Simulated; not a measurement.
## Run report: CH6O2Si, single-point calculation

CH6O2Si, computed with RKS PBE0-D4/def2-TZVPPD.

The geometry is a complex of two molecules. The geometry comes from this level: PBE0-D4/def2-TZVP.

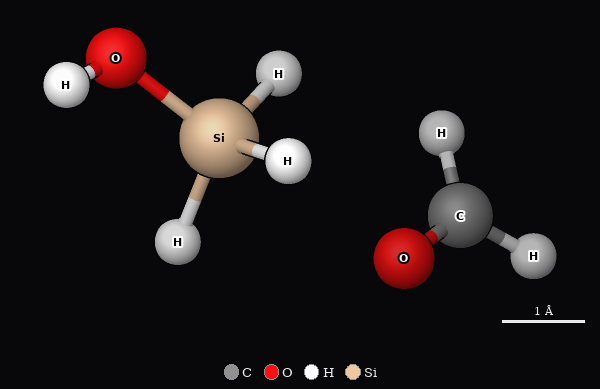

The structure (ball-and-stick view, seen at a tilt). Bond lengths as drawn: C–H 1.11 Å, C–O 1.20 Å, H–O 0.96 Å, H–Si 1.48 to 1.49 Å and O–Si 1.66 Å.

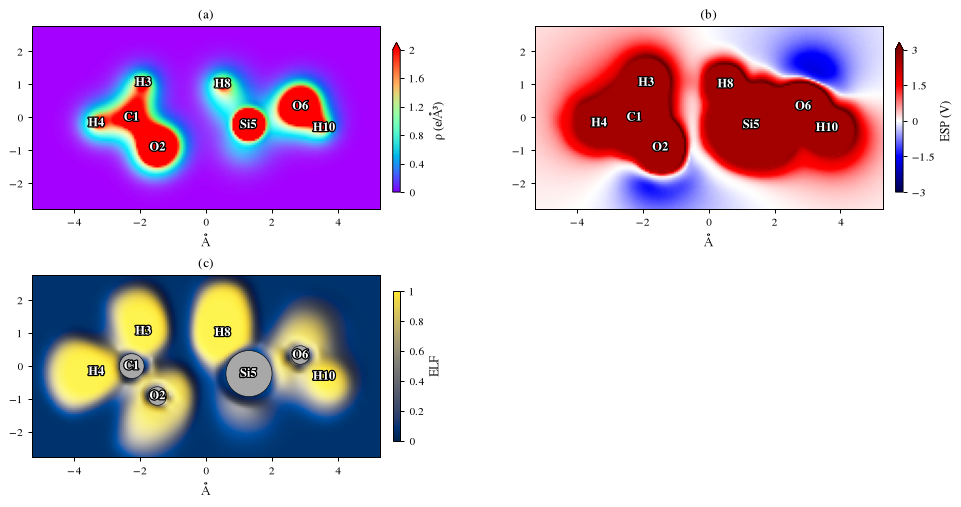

(a) total electron density; (b) electrostatic potential; (c) ELF on the plane of atoms O2, C1 and H3. Grey discs, where drawn, cover atomic cores. The section cuts through C, O, H and Si sites. Si5···O2 (2.86 Å): ρ at the midpoint is about 0.09 e/Å³; the ELF is only about 0.05 between them.

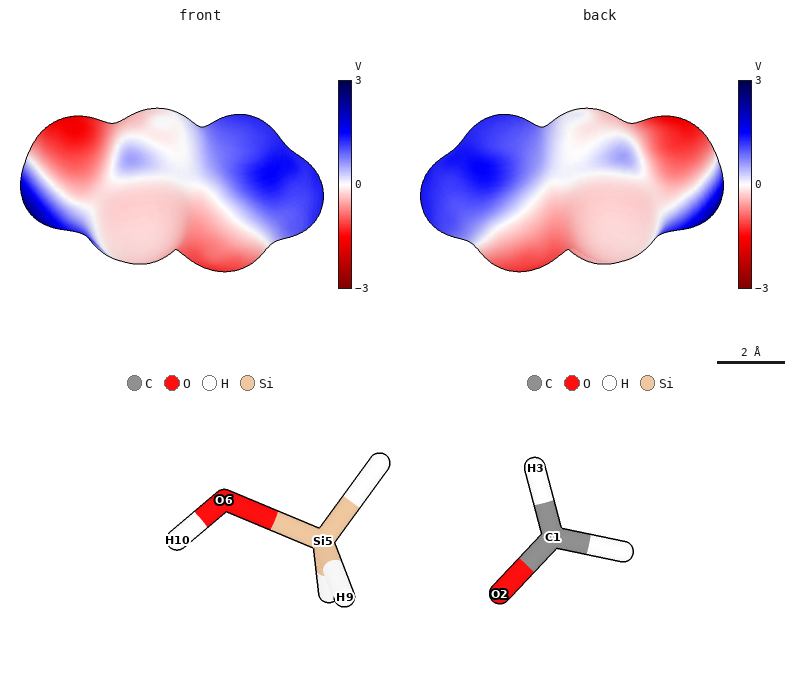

The electrostatic potential painted on the density surface at 0.002 e/bohr³, seen face on and from behind; the colour scale runs from red (negative) to blue (positive). The bare structure is drawn below in the same view.

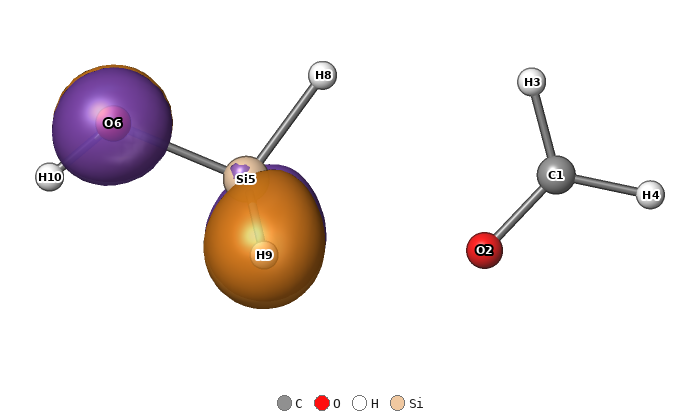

One frontier orbital at ±0.2 Å⁻³ᐟ² (orange and purple are the two phases), seen face on. The HOMO−1, at −8.34 eV. It lies mainly on O6 (40 %), Si5 (25 %), H7 (15 %) and H9 (15 %); π-antibonding (π*) across O6–Si5.

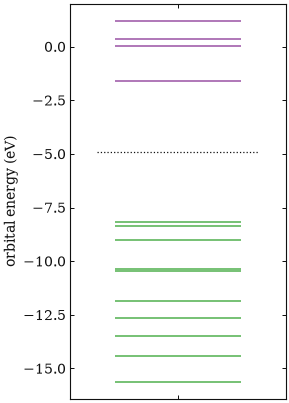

Orbital energies near the frontier; the dotted line parts filled from empty levels, and levels within 0.02 eV of each other stand side by side. Highest filled −8.18 eV, lowest empty −1.62 eV, 6.56 eV apart.

The input that produced these results follows, with the program's output.

The input:
```yaml
crystal:
  periodic: [false, false, false]
  atoms:
    - {symbol: C, position_ang: [0.335293, 0.063114, -2.365229]}
    - {symbol: O, position_ang: [-0.421541, 0.617443, -1.620977]}
    - {symbol: H, position_ang: [1.091521, -0.656519, -1.997028]}
    - {symbol: H, position_ang: [0.312607, 0.245361, -3.456358]}
    - {symbol: Si, position_ang: [-0.187892, -0.009252, 1.159384]}
    - {symbol: O, position_ang: [0.078630, -0.480918, 2.724801]}
    - {symbol: H, position_ang: [0.018039, 1.455657, 1.021735]}
    - {symbol: H, position_ang: [0.823254, -0.772913, 0.390411]}
    - {symbol: H, position_ang: [-1.568977, -0.365474, 0.743377]}
    - {symbol: H, position_ang: [-0.480931, -0.096397, 3.399883]}
basis:
  gaussian: {orbitals: "def2-TZVPPD.json"}
hamiltonian: {xc: pbe0, dispersion: d4}
output: {orbitals: {seedname: orbitals}}
```

Launch command:
```bash
dft run in.yaml --threads 4 --pin off --events-out ev --progress --plain --max-ram 9574MiB
```

What the program printed:
```
Functional definition: PBE0
  name "PBE0"
  cite "Adamo & Barone, J. Chem. Phys. 110, 6158 (1999) doi:10.1063/1.478522"
  cite "Perdew, Burke & Ernzerhof, Phys. Rev. Lett. 77, 3865 (1996) doi:10.1103/PhysRevLett.77.3865"
  parent pbe
  parameter a = 0.25
  parameter kappa = 0.804
  parameter beta = 0.06672455060314922
  exchange = (1 - a)*pbe_x(kappa = kappa, mu = beta*pi^2/3) + a*exact_x
  correlation = pbe_c(beta = beta)
1218 factors; their error is unknown
mean field evaluation 1: about -13093.2470 eV, gradient 6.4e1 eV
mean field evaluation 2: about -13079.8474 eV, gradient 1.1e2 eV
mean field evaluation 4: about -13099.8313 eV, gradient 7.1e0 eV
mean field evaluation 8: about -13099.9166 eV, gradient 2.6e-1 eV
mean field evaluation 16: about -13099.9402 eV, gradient 5.8e-5 eV
mean field -13099.94015228 eV, -481.4139211379 hartree, gradient 5.8e-5 eV, S^2 0.000000; 0 other end points of the search recorded, 0 dependent functions left out
reference -13099.94019558 eV, -481.4139227292 hartree; 21, 21 occupied and 246, 246 virtual orbitals, 1218 factors
Total energy: -13100.05830156 eV, -481.4182630439 hartree
```

Summary:

| quantity | value |
| --- | --- |
| outcome | converged |
| total energy | −13100.0583 eV |
| mean-field energy | −13099.9402 eV |
| dispersion energy | −0.1181 eV |
| SCF solution under orbital rotations | stable |
| HOMO | −8.18 eV |
| LUMO | −1.62 eV |
| hardware | 4 threads of Arm Neoverse V2, 23 GiB of memory available, shared host |
| wall time | 3.2 s (CPU time 10 s) |
| peak memory | 0.57 GiB |
